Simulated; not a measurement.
# Optical response of LiF

Griceite (LiF) in the cubic space group Fm3̄m, with a = 4.028 Å. The run used PBE, from independent transitions between the bands, on a mesh of 8 × 8 × 8 k-points, with Gaussian lines of 0.25 eV full width.

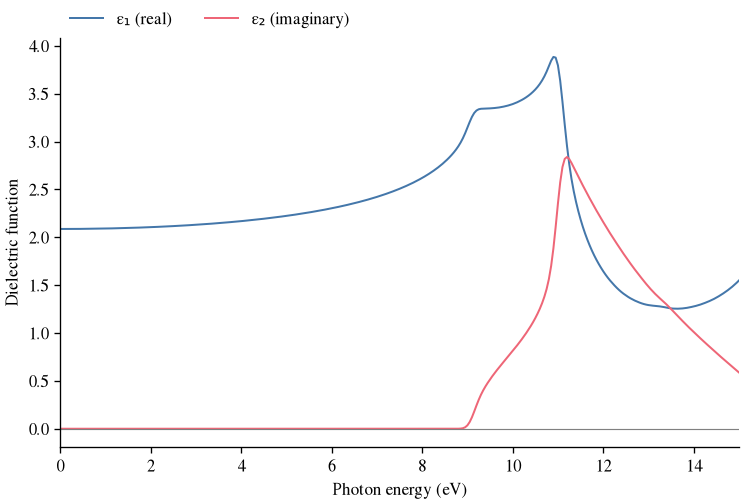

**What refractive index does the plot give for light well below the gap?** √2.09 = 1.45.

**At which photon energy is ε₂ largest?** At 11.2 eV.

Weak waves in the curves can still stem from the k-mesh. No excitons are included, and in a crystal with so wide a gap they dominate the measured onset. Local fields are left out too. The gap of PBE is as a rule too small: direct transitions that show just above it here may need more energy in the real crystal.

Unless a measurement is named, the values are calculated.

The run (SCF and optical response, PBE, LiF, 2 atoms, k-mesh 10×10×10, cutoff 420 eV, dense mesh 8×8×8) took 1.2 s on 4 threads of Arm Neoverse V2, shared host.
